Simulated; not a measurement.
# CP (doublet): correlated methods under varied settings at distance C1–P2 = 4.226 Å

What do other methods and options give for CP (doublet) at this geometry, and how long do they take?

Method: the settings change from run to run; program: unnamed code, Gaussian basis.

26 further runs of the same task are left out: 10 for a known fault of the program, 13 that didn't finish, 3 set aside as unsound or not needed.

## 1. The system

The geometry derives from a PBE0/def2-TZVP stationary point (not a proven minimum). One bond is set to the value named and the two fragments are kept rigid.

2 atoms, charge 0, spin multiplicity 2.

Atoms are counted from 1 here; the program's logs count them from 0.

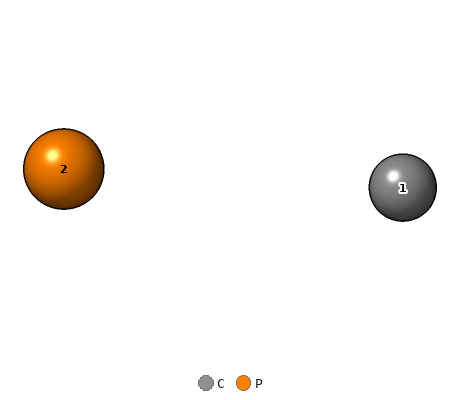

The geometry (carbon grey, phosphorus orange); atoms are numbered from 1 in the order of the file.

## 2. HF/6-31G

Contents of in.yaml:

```yaml
crystal:
  periodic: [false, false, false]
  atoms:
    - {symbol: C, position_ang: [0.000000, 0.000000, 0.000000]}
    - {symbol: P, position_ang: [0.000000, 0.000000, 4.226000]}
basis:
  gaussian: {orbitals: 6-31G}
magnetization: {spin_polarized: false, initial_magnetization: 1}
hamiltonian: {xc: hf, pseudopotentials: {relativity: none}}
accuracy: high
scf: {lower_state_search: light}
output: {orbitals: {seedname: orbitals}}
```

Run with:

```console
$ dft run in.yaml --threads 1 --pin off --events-out ev --progress --plain --max-ram 2393MiB
```

The program printed:

```text
Functional definition: HF
  name "HF"
  cite "Fock, Z. Phys. 61, 126 (1930) doi:10.1007/BF01340294"
  parent pbe
  exchange = exact_x
  correlation = 0
427 factors; integrals over basis functions are off by at most 3.0e-9 eV
mean field evaluation 1: about -10263.4325 eV, gradient 3.4e1 eV
mean field evaluation 2: about -10263.4350 eV, gradient 3.4e1 eV
mean field evaluation 4: about -10136.7647 eV, gradient 1.4e2 eV
mean field evaluation 8: about -10289.8344 eV, gradient 9.4e0 eV
mean field evaluation 16: about -10291.0021 eV, gradient 4.9e-9 eV
mean field evaluation 32: about -10290.8942 eV, gradient 6.1e-2 eV
mean field evaluation 64: about -10290.9357 eV, gradient 6.9e-5 eV
mean field evaluation 96: about -10284.0340 eV, gradient 1.8e1 eV
mean field evaluation 128: about -10290.8341 eV, gradient 2.1e0 eV
mean field evaluation 160: about -10290.9735 eV, gradient 7.7e-2 eV
mean field evaluation 192: about -10290.9741 eV, gradient 5.8e-2 eV
mean field evaluation 224: about -10290.8967 eV, gradient 4.9e-2 eV
mean field evaluation 256: about -10290.8719 eV, gradient 2.6e-2 eV
mean field evaluation 288: about -10290.4016 eV, gradient 8.5e0 eV
mean field evaluation 320: about -10290.8283 eV, gradient 7.4e-2 eV
mean field evaluation 352: about -10286.2440 eV, gradient 3.7e0 eV
mean field evaluation 384: about -10290.8812 eV, gradient 5.2e-1 eV
mean field evaluation 416: about -10290.9993 eV, gradient 7.2e-2 eV
mean field -10291.00207583 eV, -378.1873507949 hartree, gradient 4.1e-8 eV, S^2 0.750000; 14 other end points of the search recorded, 0 dependent functions left out
reference -10291.00207583 eV, -378.1873507949 hartree; 11, 10 occupied and 11, 12 virtual orbitals, 427 factors
Total energy: -10291.00207583 eV, -378.1873507949 hartree
```

Run time: 1 s. Hardware: 1 thread of AMD EPYC 9B14, shared host.

## 3. FCI/STO-3G

Contents of in.yaml:

```yaml
crystal:
  periodic: [false, false, false]
  atoms:
    - {symbol: C, position_ang: [0.000000, 0.000000, 0.000000]}
    - {symbol: P, position_ang: [0.000000, 0.000000, 4.226000]}
basis:
  gaussian: {orbitals: STO-3G}
magnetization: {spin_polarized: false, initial_magnetization: 1}
correlation: {method: fci, electrons: valence}
output: {forces: true}
```

Same command.

The program printed (excerpt; [...] marks lines left out):

```text
Functional definition: HF
  name "HF"
  cite "Fock, Z. Phys. 61, 126 (1930) doi:10.1007/BF01340294"
  parent pbe
[...]
199 factors; integrals over basis functions are off by at most 2.6e-8 eV
[...]
mean field -10172.68908867 eV, -373.8394287122 hartree, gradient 2.9e-6 eV, S^2 0.750000; 19 other end points of the search recorded, 0 dependent functions left out
[...]
determinant -10172.68908867 eV, -373.8394287122 hartree, with singles and doubles -10174.77987663 eV, -373.9162637528 hartree
determinant -10172.67914885 eV, -373.8390634308 hartree, with singles and doubles -10174.78669631 eV, -373.9165143712 hartree
determinant -10172.67499386 eV, -373.8389107374 hartree, with singles and doubles -10174.78724016 eV, -373.9165343574 hartree
determinant -10172.66738802 eV, -373.8386312282 hartree, with singles and doubles -10174.30687451 eV, -373.8988812455 hartree
[...]
determinant -10172.66738802 eV, -373.8386312282 hartree, with no singles and doubles
[...]
unrestricted determinant -10176.26847377 eV, -373.9709686884 hartree, S^2 2.7496
6 core orbitals not correlated: weight in the atoms' cores, before any rotation towards them, 1.000 or more for the frozen orbitals, at most 0.000 for the correlated occupied ones
reference -10172.68908867 eV, -373.8394287122 hartree; 5, 4 occupied and 3, 4 virtual orbitals, 199 factors
state -10179.43517424 eV, -374.0873427845 hartree
6 core orbitals not correlated: weight in the atoms' cores, before any rotation towards them, 1.000 or more for the frozen orbitals, at most 0.000 for the correlated occupied ones
state -10179.43517686 eV, -374.0873428807 hartree
[...]
Total energy: -10179.43517686 eV, -374.0873428807 hartree
Atom 0 at     0.000000     0.000000     0.000000 Å, force     0.000000    -0.000000     0.006951 eV/Å
Atom 1 at     0.000000     0.000000     4.226000 Å, force    -0.000000     0.000000    -0.006951 eV/Å
Dipole moment:    -0.000000     0.000000    -0.001194 e Å
```

It took 2.4 s on 1 thread of AMD EPYC 9B14, shared host.

From the report: 980 determinants, symmetry B2.

## 4. MRCISD+Q(1,4)/6-31G

Contents of in.yaml:

```yaml
crystal:
  periodic: [false, false, false]
  atoms:
    - {symbol: C, position_ang: [0.000000, 0.000000, 0.000000]}
    - {symbol: P, position_ang: [0.000000, 0.000000, 4.226000]}
basis:
  gaussian: {orbitals: 6-31G, fitting: {mean_field: def2-universal-jkfit}}
magnetization: {spin_polarized: false, initial_magnetization: 1}
correlation: {method: fic_mrcisd_q, electrons: outside_noble_gas, active_space: {window: {electrons: 1, orbitals: 4}}}
```

The command is unchanged.

The program printed:

```text
Functional definition: HF
  name "HF"
  cite "Fock, Z. Phys. 61, 126 (1930) doi:10.1007/BF01340294"
  parent pbe
  exchange = exact_x
  correlation = 0
203 factors; integrals over basis functions are off by at most 3.6e-3 eV
mean field evaluation 1: about -10263.4476 eV, gradient 3.4e1 eV
mean field evaluation 2: about -10100.8990 eV, gradient 1.5e2 eV
mean field evaluation 4: about -10191.8316 eV, gradient 1.1e2 eV
mean field evaluation 8: about -10290.9323 eV, gradient 2.4e0 eV
mean field evaluation 16: about -10289.1539 eV, gradient 1.8e1 eV
mean field evaluation 32: about -10290.9459 eV, gradient 4.0e-2 eV
mean field evaluation 64: about -10290.9086 eV, gradient 7.5e-1 eV
mean field evaluation 96: about -10290.9863 eV, gradient 7.9e-1 eV
mean field evaluation 128: about -10290.8926 eV, gradient 4.7e-1 eV
mean field evaluation 160: about -10290.8834 eV, gradient 5.0e-7 eV
mean field -10291.00233072 eV, -378.1873601621 hartree, gradient 5.7e-7 eV, S^2 0.750000; 21 other end points of the search recorded, 0 dependent functions left out
[... 1 line left out ...]
state -10291.00233072 eV, -378.1873601621 hartree
contracted CI cycle   1: correlation 0.00000000 eV, 0.0000000000 hartree, residual 9.14e0 eV
contracted CI cycle   2: correlation -2.16733767 eV, -0.0796481904 hartree, residual 2.31e0 eV
contracted CI cycle   3: correlation -2.34110997 eV, -0.0860342044 hartree, residual 5.98e-1 eV
contracted CI cycle   4: correlation -2.35730514 eV, -0.0866293661 hartree, residual 4.05e-1 eV
contracted CI cycle   5: correlation -2.37283872 eV, -0.0872002144 hartree, residual 5.28e-1 eV
contracted CI cycle   6: correlation -2.38705171 eV, -0.0877225325 hartree, residual 3.19e-1 eV
contracted CI cycle   7: correlation -2.39002688 eV, -0.0878318677 hartree, residual 1.31e-1 eV
contracted CI cycle   8: correlation -2.39071820 eV, -0.0878572733 hartree, residual 8.19e-2 eV
contracted CI cycle   9: correlation -2.39204623 eV, -0.0879060777 hartree, residual 2.55e-1 eV
contracted CI cycle  10: correlation -2.38809928 eV, -0.0877610297 hartree, residual 2.36e-1 eV
contracted CI cycle  11: correlation -2.38909239 eV, -0.0877975260 hartree, residual 5.94e-2 eV
contracted CI cycle  12: correlation -2.38927308 eV, -0.0878041661 hartree, residual 5.62e-2 eV
contracted CI cycle  13: correlation -2.38950822 eV, -0.0878128074 hartree, residual 5.65e-2 eV
contracted CI cycle  14: correlation -2.38962555 eV, -0.0878171194 hartree, residual 2.90e-2 eV
contracted CI cycle  15: correlation -2.38965547 eV, -0.0878182188 hartree, residual 1.60e-2 eV
contracted CI cycle  16: correlation -2.38966818 eV, -0.0878186857 hartree, residual 9.89e-3 eV
contracted CI cycle  17: correlation -2.38967333 eV, -0.0878188753 hartree, residual 8.63e-3 eV
contracted CI cycle  18: correlation -2.38968151 eV, -0.0878191756 hartree, residual 1.32e-2 eV
contracted CI cycle  19: correlation -2.38969243 eV, -0.0878195769 hartree, residual 9.64e-3 eV
contracted CI cycle  20: correlation -2.38969717 eV, -0.0878197513 hartree, residual 7.65e-3 eV
contracted CI cycle  21: correlation -2.38970282 eV, -0.0878199587 hartree, residual 1.15e-2 eV
contracted CI cycle  22: correlation -2.38971200 eV, -0.0878202964 hartree, residual 9.71e-3 eV
contracted CI cycle  23: correlation -2.38971574 eV, -0.0878204338 hartree, residual 6.72e-3 eV
contracted CI cycle  24: correlation -2.38971927 eV, -0.0878205635 hartree, residual 8.85e-3 eV
contracted CI cycle  25: correlation -2.38980492 eV, -0.0878237108 hartree, residual 1.42e-1 eV
contracted CI cycle  26: correlation -2.38970642 eV, -0.0878200912 hartree, residual 1.12e-2 eV
contracted CI cycle  27: correlation -2.38971041 eV, -0.0878202377 hartree, residual 5.72e-3 eV
contracted CI cycle  28: correlation -2.38971219 eV, -0.0878203032 hartree, residual 4.17e-3 eV
contracted CI cycle  29: correlation -2.38971338 eV, -0.0878203468 hartree, residual 4.02e-3 eV
contracted CI cycle  30: correlation -2.38971422 eV, -0.0878203779 hartree, residual 3.51e-3 eV
[... 282 lines left out ...]
contracted CI cycle 278: correlation -2.38681168 eV, -0.0877137115 hartree, residual 1.88e-1 eV
contracted CI cycle 279: correlation -2.39159869 eV, -0.0878896306 hartree, residual 3.95e-1 eV
contracted CI cycle 280: correlation -2.38247186 eV, -0.0875542260 hartree, residual 2.56e-1 eV
contracted CI cycle 281: correlation -2.38427845 eV, -0.0876206169 hartree, residual 1.23e-1 eV
contracted CI cycle 282: correlation -2.38490306 eV, -0.0876435708 hartree, residual 8.23e-2 eV
contracted CI cycle 283: correlation -2.38524036 eV, -0.0876559664 hartree, residual 6.28e-2 eV
contracted CI cycle 284: correlation -2.38551450 eV, -0.0876660409 hartree, residual 8.08e-2 eV
contracted CI cycle 285: correlation -2.38879368 eV, -0.0877865487 hartree, residual 5.59e-1 eV
contracted CI cycle 286: correlation -2.38373136 eV, -0.0876005117 hartree, residual 1.49e-1 eV
contracted CI cycle 287: correlation -2.38442836 eV, -0.0876261259 hartree, residual 7.55e-2 eV
contracted CI cycle 288: correlation -2.38476519 eV, -0.0876385041 hartree, residual 6.53e-2 eV
contracted CI cycle 289: correlation -2.38494491 eV, -0.0876451088 hartree, residual 4.07e-2 eV
contracted CI cycle 290: correlation -2.38503431 eV, -0.0876483944 hartree, residual 3.65e-2 eV
contracted CI cycle 291: correlation -2.38515428 eV, -0.0876528029 hartree, residual 5.40e-2 eV
contracted CI cycle 292: correlation -2.38558660 eV, -0.0876686907 hartree, residual 1.27e-1 eV
contracted CI cycle 293: correlation -2.38404124 eV, -0.0876118996 hartree, residual 1.96e-1 eV
contracted CI cycle 294: correlation -2.38475224 eV, -0.0876380282 hartree, residual 5.77e-2 eV
contracted CI cycle 295: correlation -2.38488963 eV, -0.0876430775 hartree, residual 3.89e-2 eV
contracted CI cycle 296: correlation -2.38496494 eV, -0.0876458450 hartree, residual 3.01e-2 eV
contracted CI cycle 297: correlation -2.38501124 eV, -0.0876475463 hartree, residual 2.44e-2 eV
contracted CI cycle 298: correlation -2.38504193 eV, -0.0876486743 hartree, residual 2.01e-2 eV
contracted CI cycle 299: correlation -2.38507043 eV, -0.0876497216 hartree, residual 2.45e-2 eV
contracted CI cycle 300: correlation -2.38529621 eV, -0.0876580189 hartree, residual 1.44e-1 eV
state -10290.94601341 eV, -378.1852905390 hartree; corrected -10294.08360908 eV, -378.3005950530 hartree
state -10291.00233072 eV, -378.1873601621 hartree; corrected -10293.66524595 eV, -378.2852204919 hartree
state -10289.01582337 eV, -378.1143573636 hartree
contracted CI cycle   1: correlation 0.00000000 eV, 0.0000000000 hartree, residual 1.05e1 eV
contracted CI cycle   2: correlation -3.92721799 eV, -0.1443225990 hartree, residual 4.34e0 eV
contracted CI cycle   3: correlation -4.86991214 eV, -0.1789659703 hartree, residual 2.41e0 eV
contracted CI cycle   4: correlation -5.08621080 eV, -0.1869147993 hartree, residual 1.07e0 eV
contracted CI cycle   5: correlation -5.12600832 eV, -0.1883773313 hartree, residual 3.87e-1 eV
contracted CI cycle   6: correlation -5.13082872 eV, -0.1885544778 hartree, residual 1.54e-1 eV
contracted CI cycle   7: correlation -5.13154820 eV, -0.1885809180 hartree, residual 7.28e-2 eV
contracted CI cycle   8: correlation -5.13180934 eV, -0.1885905148 hartree, residual 4.42e-2 eV
contracted CI cycle   9: correlation -5.13189772 eV, -0.1885937628 hartree, residual 2.58e-2 eV
contracted CI cycle  10: correlation -5.13192120 eV, -0.1885946254 hartree, residual 1.23e-2 eV
contracted CI cycle  11: correlation -5.13192748 eV, -0.1885948564 hartree, residual 6.11e-3 eV
contracted CI cycle  12: correlation -5.13192951 eV, -0.1885949309 hartree, residual 4.67e-3 eV
contracted CI cycle  13: correlation -5.13193051 eV, -0.1885949676 hartree, residual 3.00e-3 eV
contracted CI cycle  14: correlation -5.13193081 eV, -0.1885949788 hartree, residual 1.17e-3 eV
contracted CI cycle  15: correlation -5.13193086 eV, -0.1885949807 hartree, residual 6.46e-4 eV
contracted CI cycle  16: correlation -5.13193088 eV, -0.1885949813 hartree, residual 3.95e-4 eV
contracted CI cycle  17: correlation -5.13193089 eV, -0.1885949816 hartree, residual 2.65e-4 eV
state -10289.01582337 eV, -378.1143573636 hartree; corrected -10297.83429278 eV, -378.4384301369 hartree
state -10289.01582337 eV, -378.1143573636 hartree; corrected -10297.83429278 eV, -378.4384301369 hartree
the orbitals are reached from a further start. From the first start the search ends at -10291.00233072 eV, -378.1873601621 hartree
WARN: 3 active orbitals are nearly empty or full. The corrections depend on them more than the energy does, and are more stable in an active space without them
WARN: the results are in doubt because another end's mean lies 1.987 eV lower, and its corrected mean 4.169 eV higher
Total energy: -10297.83429278 eV, -378.4384301369 hartree
In doubt: another end's mean lies 1.987 eV lower, and its corrected mean 4.169 eV higher
```

Run time: 3.1 s. Hardware: 1 thread of AMD EPYC 9B14, shared host.

From the report: 2 determinants; active occupations 1.00, 0.00, 0.00, 0.00. The program marks this result as in doubt; its last lines say why.

(Part 1 of 2 ends here.)
